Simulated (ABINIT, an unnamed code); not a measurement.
**TaC (Fm-3m): from the cell to the phonon bands**

Aim: the phonon dispersion of TaC (Fm-3m), checked by a second program.

Calculated with ABINIT 10.8.3; DFT PBE, scalar-relativistic, plane waves, PseudoDojo norm-conserving pseudopotentials.

The database entry behind the starting cell differs from later determinations by our own check (0.1 to 0.3 % short, probably kX units), so it need not match the best structure at ambient conditions.

## (1) The starting structure

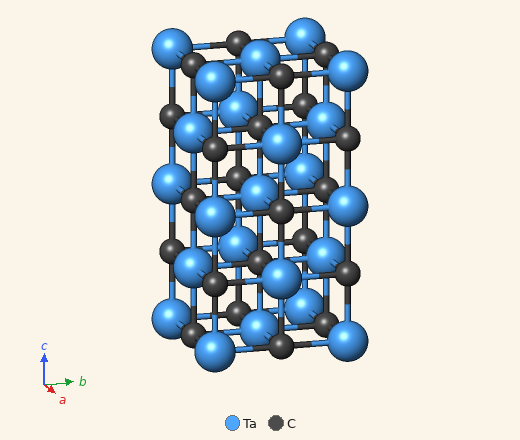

The starting structure, seen slightly off an axis (tantalum blue, carbon dark grey). 1×1×2 cells are drawn. This picture shows the conventional cell, with its axes. Some periodic images of atoms are drawn too.

## (2) A first look

A first run with smearing and empty bands tells whether the crystal has a gap, which decides between fixed occupations and smearing later on.

probe.abi reads:

```
# ground state
tolvrs 1.0d-08
prtden 1
prtwf 1

# basis, mesh and filling
ecut 37.0
ngkpt 8 8 8
nshiftk 1
shiftk 0.0 0.0 0.0
istwfk *1
occopt 7
tsmear 0.005
nband 15
nstep 100
diemac 9.0
prtebands 0
prtgsr 0

# cell and atoms
acell 3*1.0 Angstrom
rprim 
    0.0 2.223 2.223
    2.223 0.0 2.223
    2.223 2.223 0.0
ntypat 2
znucl 73 6
natom 2
typat 1 2
xred 
    0.0 0.0 0.0
    0.5 0.5 0.5
pp_dirpath "./pseudo"
pseudos "Ta.upf, C.upf"
```

Launch:

```
> OMP_NUM_THREADS=1 mpirun -n 8 abinit probe.abi > probe.log
```

Numbers of over 12 decimals in the logs are rounded to 6 here.

probe.abo, the main output file:

```text
[banners, grids, parts of the stress and lines that vanish by symmetry left out]
- input  file    -> probe.abi
- output file    -> probe.abo
- root for input  files -> probei
[...]
Symmetries : space group Fm -3 m (#225); Bravais cF (face-center cubic)
[...]
mpw =        1639          nfft =       46656          nkpt =          29
[...]
== DATASET  1 ==================================================================
[...]
cutoff_energies: {ecut:  37.0, pawecutdg:  -1.0, }
[...]
ETOT  1  -70.985783263558    -7.099E+01 1.548E-01 9.169E+02
 ETOT  2  -70.898893286709     8.689E-02 2.023E-02 1.516E+03
 ETOT  3  -71.170564659164    -2.717E-01 9.854E-03 1.036E+00
 ETOT  4  -71.170871162460    -3.065E-04 2.368E-03 2.734E-01
 ETOT  5  -71.170850931072     2.023E-05 1.546E-03 2.795E-01
 ETOT  6  -71.170901528401    -5.060E-05 7.182E-04 2.782E-02
 ETOT  7  -71.170906972678    -5.444E-06 2.287E-04 4.809E-04
 ETOT  8  -71.170907066383    -9.370E-08 1.847E-04 3.025E-06
 ETOT  9  -71.170907066978    -5.946E-10 7.567E-05 5.548E-09
 At SCF step    9       vres2   =  5.55E-09 < tolvrs=  1.00E-08 =>converged.
[...]
sigma(1 1)= -2.15034092E-04  sigma(3 2)=  0.00000000E+00
  sigma(2 2)= -2.15034092E-04  sigma(3 1)=  0.00000000E+00
  sigma(3 3)= -2.15034092E-04  sigma(2 1)=  0.00000000E+00
[...]
convergence: {deltae: -5.946E-10, res2:  5.548E-09, residm:  7.567E-05, diffor: null, }
etotal    :  -7.11709071E+01
[...]
sigma(1 1)= -2.15034092E-04  sigma(3 2)=  0.00000000E+00
  sigma(2 2)= -2.15034092E-04  sigma(3 1)=  0.00000000E+00
  sigma(3 3)= -2.15034092E-04  sigma(2 1)=  0.00000000E+00
[...]
- sigma(1 1)= -6.32652142E+00  sigma(3 2)=  0.00000000E+00
- sigma(2 2)= -6.32652142E+00  sigma(3 1)=  0.00000000E+00
- sigma(3 3)= -6.32652142E+00  sigma(2 1)=  0.00000000E+00
[...]
fcart     -0.0000000000E+00 -0.0000000000E+00 -0.0000000000E+00
           strten     -2.1503409243E-04 -2.1503409243E-04 -2.1503409243E-04
================================================================================

[key lines of the parts left out:]
pressure_GPa:   6.3265E+00
```

Elapsed: 5.2 s, on 8 MPI ranks of Arm Neoverse V2, shared host.

Numbers from this step:

| Quantity | Value |
| --- | --- |
| volume per atom | 10.99 Å³ |
| pressure | 6.327 GPa |
| gap on the k-mesh | 0 eV |

No gap opens on this mesh, so smearing is kept; the printed pressure holds the stress of the finite basis too.

## (3) Relaxing the cell and atoms

The harmonic expansion needs vanishing forces, and a free crystal bears no stress, so cell and atoms are brought to rest. Stress is more sensitive to the basis than forces are: the last 3 Ha under the cutoff are smoothed with ecutsm, and the cutoff is raised above that of the later runs.

relax.abi reads:

```
# relaxation
ionmov 2
optcell 2
dilatmx 1.08
ntime 40
tolmxf 1.0d-05
tolvrs 1.0d-14
prtwf 0
prtden 0
chksymtnons 0

# basis, mesh and filling
ecut 46.0
ecutsm 3.0
ngkpt 10 10 10
nshiftk 1
shiftk 0.0 0.0 0.0
istwfk *1
occopt 7
tsmear 0.01
nband 15
nstep 100
diemac 1000000.0
prtebands 0
prtgsr 0

# cell and atoms
acell 3*1.0 Angstrom
rprim 
    0.0 2.223 2.223
    2.223 0.0 2.223
    2.223 2.223 0.0
ntypat 2
znucl 73 6
natom 2
typat 1 2
xred 
    0.0 0.0 0.0
    0.5 0.5 0.5
pp_dirpath "./pseudo"
pseudos "Ta.upf, C.upf"
```

Launch:

```
> OMP_NUM_THREADS=1 mpirun -n 8 abinit relax.abi > relax.log
```

relax.abo, the main output file:

```text
[banners, grids, parts of the stress and lines that vanish by symmetry left out]
- input  file    -> relax.abi
- output file    -> relax.abo
- root for input  files -> relaxi
[...]
Symmetries : space group Fm -3 m (#225); Bravais cF (face-center cubic)
[...]
mpw =        2812          nfft =       64000          nkpt =          47
[...]
== DATASET  1 ==================================================================
[...]
cutoff_energies: {ecut:  46.0, pawecutdg:  -1.0, }
[...]
ETOT  1  -70.985513339352    -7.099E+01 1.453E-01 1.267E+03
 ETOT  2  -70.941396712923     4.412E-02 3.201E-02 1.749E+03
 ETOT  3  -71.171249568913    -2.299E-01 4.861E-02 1.137E+00
 ETOT  4  -71.171645228055    -3.957E-04 8.866E-03 2.593E-01
 ETOT  5  -71.171647306361    -2.078E-06 3.052E-03 1.520E-01
[...]
At SCF step   11       vres2   =  2.00E-15 < tolvrs=  1.00E-14 =>converged.
[...]
sigma(1 1)= -2.22969688E-04  sigma(3 2)=  0.00000000E+00
  sigma(2 2)= -2.22969688E-04  sigma(3 1)=  0.00000000E+00
  sigma(3 3)= -2.22969688E-04  sigma(2 1)=  0.00000000E+00
[...]
convergence: {deltae:  1.123E-12, res2:  1.995E-15, residm:  1.850E-04, diffor: null, }
etotal    :  -7.11716697E+01
[...]
ETOT  1  -71.170699551104    -7.117E+01 1.143E-04 1.343E+01
[...]
At SCF step    9       vres2   =  4.00E-16 < tolvrs=  1.00E-14 =>converged.
[...]
sigma(1 1)=  5.60793289E-06  sigma(3 2)=  0.00000000E+00
  sigma(2 2)=  5.60793289E-06  sigma(3 1)=  0.00000000E+00
  sigma(3 3)=  5.60793289E-06  sigma(2 1)=  0.00000000E+00
[...]
convergence: {deltae: -1.066E-12, res2:  4.002E-16, residm:  6.924E-06, diffor: null, }
etotal    :  -7.11719894E+01
[...]
ETOT  1  -71.171988750432    -7.117E+01 3.241E-06 8.498E-03
[...]
At SCF step    8       vres2   =  8.82E-17 < tolvrs=  1.00E-14 =>converged.
[...]
sigma(1 1)=  1.36783061E-07  sigma(3 2)=  0.00000000E+00
  sigma(2 2)=  1.36783061E-07  sigma(3 1)=  0.00000000E+00
  sigma(3 3)=  1.36783061E-07  sigma(2 1)=  0.00000000E+00
[...]
convergence: {deltae: -2.245E-12, res2:  8.820E-17, residm:  1.136E-07, diffor: null, }
etotal    :  -7.11719896E+01
[...]
ETOT  1  -71.171989576491    -7.117E+01 4.952E-08 5.304E-06
[...]
ETOT  6  -71.171989577008    -6.253E-13 3.968E-09 2.711E-14
 ETOT  7  -71.171989577007     1.492E-12 1.103E-09 3.003E-17
 At SCF step    7       vres2   =  3.00E-17 < tolvrs=  1.00E-14 =>converged.
[...]
sigma(1 1)= -8.88171446E-11  sigma(3 2)=  0.00000000E+00
  sigma(2 2)= -8.88171516E-11  sigma(3 1)=  0.00000000E+00
  sigma(3 3)= -8.88171377E-11  sigma(2 1)=  0.00000000E+00
[...]
convergence: {deltae:  1.492E-12, res2:  3.003E-17, residm:  1.103E-09, diffor: null, }
etotal    :  -7.11719896E+01
[...]
At Broyd/MD step   4, gradients are converged :
[...]
sigma(1 1)= -8.88171446E-11  sigma(3 2)=  0.00000000E+00
  sigma(2 2)= -8.88171516E-11  sigma(3 1)=  0.00000000E+00
  sigma(3 3)= -8.88171377E-11  sigma(2 1)=  0.00000000E+00
[...]
- sigma(1 1)= -2.61309061E-06  sigma(3 2)=  0.00000000E+00
- sigma(2 2)= -2.61309082E-06  sigma(3 1)=  0.00000000E+00
- sigma(3 3)= -2.61309041E-06  sigma(2 1)=  0.00000000E+00
[...]
fcart     -0.0000000000E+00 -0.0000000000E+00 -0.0000000000E+00
           strten     -8.8817144611E-11 -8.8817151550E-11 -8.8817137672E-11
================================================================================

[key lines of the parts left out:]
pressure_GPa:   2.6131E-06
Total energy (etotal) [Ha]= -7.11719895770067E+01
```

Wall time 31 s (8 MPI ranks); 4.1 min of CPU time.

Step by step:

```
step  energy less that of the first step (eV)  largest force (eV/Å)  volume (Å³)
   1                                   0.0000                0.0000        21.97
   2                                  -0.0087                0.0000        22.41
   3                                  -0.0087                0.0000        22.40
   4                                  -0.0087                0.0000        22.40
```

```
conventional cell, symmetrised  before  after  change
                         a (Å)   4.446  4.475  +0.7 %
                         b (Å)   4.446  4.475  +0.7 %
                         c (Å)   4.446  4.475  +0.7 %
              volume (Å³/atom)   10.99  11.20  +2.0 %
```

Final coordinates:

```
Ta C
1.0
     0.00000    2.23749    2.23749
     2.23749    0.00000    2.23749
     2.23749    2.23749    0.00000
Ta C
1 1
Cartesian
  0.0000 0.0000 0.0000
  2.2375 2.2375 2.2375
```

This step gave:

```
volume per atom : 11.20 Å³
pressure        : 2.61e-6 GPa
```

The volume changes by +2.0 % in this run and stands +2.0 % from the first cell.

## (4) Self-consistent run for the response

First-order wavefunctions inherit every error of the ground state, hence the very tight tolvrs. Smearing stays on, as the first look found no gap above 0.3 eV.

gs.abi reads:

```
# ground state
tolvrs 1.0d-16
prtden 1
prtwf 1

# basis, mesh and filling
ecut 37.0
ngkpt 10 10 10
nshiftk 1
shiftk 0.0 0.0 0.0
istwfk *1
occopt 7
tsmear 0.01
nband 15
nstep 100
diemac 1000000.0
prtebands 0
prtgsr 0

# cell and atoms
acell 3*1.0 Angstrom
rprim 
    0.0 2.237488551 2.237488551
    2.237488551 0.0 2.237488551
    2.237488551 2.237488551 0.0
ntypat 2
znucl 73 6
natom 2
typat 1 2
xred 
    0.0 0.0 0.0
    0.5 0.5 0.5
pp_dirpath "./pseudo"
pseudos "Ta.upf, C.upf"
```

Launch:

```
> OMP_NUM_THREADS=1 mpirun -n 8 abinit gs.abi > gs.log
```

gs.abo, the main output file:

```text
[banners, grids, parts of the stress and lines that vanish by symmetry left out]
- input  file    -> gs.abi
- output file    -> gs.abo
- root for input  files -> gsi
[...]
Symmetries : space group Fm -3 m (#225); Bravais cF (face-center cubic)
[...]
mpw =        1660          nfft =       46656          nkpt =          47
[...]
== DATASET  1 ==================================================================
[...]
cutoff_energies: {ecut:  37.0, pawecutdg:  -1.0, }
[...]
ETOT  1  -70.985820081772    -7.099E+01 1.476E-01 9.231E+02
 ETOT  2  -70.932935536621     5.288E-02 5.456E-02 1.308E+03
 ETOT  3  -71.171542044246    -2.386E-01 1.396E-02 9.794E-01
 ETOT  4  -71.171822664271    -2.806E-04 9.264E-03 1.894E-01
 ETOT  5  -71.171817516170     5.148E-06 4.442E-03 1.458E-01
[...]
ETOT 11  -71.171847496280     2.785E-12 8.125E-05 2.943E-15
 ETOT 12  -71.171847496280    -5.684E-14 1.477E-04 2.549E-18
 At SCF step   12       vres2   =  2.55E-18 < tolvrs=  1.00E-16 =>converged.
[...]
sigma(1 1)=  9.55433996E-06  sigma(3 2)=  0.00000000E+00
  sigma(2 2)=  9.55433996E-06  sigma(3 1)=  0.00000000E+00
  sigma(3 3)=  9.55433996E-06  sigma(2 1)=  0.00000000E+00
[...]
convergence: {deltae: -5.684E-14, res2:  2.549E-18, residm:  1.477E-04, diffor: null, }
etotal    :  -7.11718475E+01
[...]
sigma(1 1)=  9.55433996E-06  sigma(3 2)=  0.00000000E+00
  sigma(2 2)=  9.55433996E-06  sigma(3 1)=  0.00000000E+00
  sigma(3 3)=  9.55433996E-06  sigma(2 1)=  0.00000000E+00
[...]
- sigma(1 1)=  2.81098386E-01  sigma(3 2)=  0.00000000E+00
- sigma(2 2)=  2.81098386E-01  sigma(3 1)=  0.00000000E+00
- sigma(3 3)=  2.81098386E-01  sigma(2 1)=  0.00000000E+00
[...]
fcart     -0.0000000000E+00 -0.0000000000E+00 -0.0000000000E+00
           strten      9.5543399551E-06  9.5543399551E-06  9.5543399551E-06
================================================================================

[key lines of the parts left out:]
pressure_GPa:  -2.8110E-01
```

Wall time 7.7 s (8 MPI ranks); 61 s of CPU time.

Numbers from this step:

- pressure: -0.2811 GPa

The cell stands at -0.28 GPa: the relaxation ran with a smoothed and higher cutoff, and the difference is a stress of the finite basis.

(Part 1 of 4 ends here.)

[Host names and launcher messages were left out of these logs when they were recorded.]

[Logs are printed without paths, hosts, clocks, repeated set-up lines and the standing remarks that a program may print on its own settings, such as how far it seeks lower states.]

[Hosts, paths, dates, database ids (printed as entryN), source tags and the programs' standing remarks are cut or masked in the printed files.]
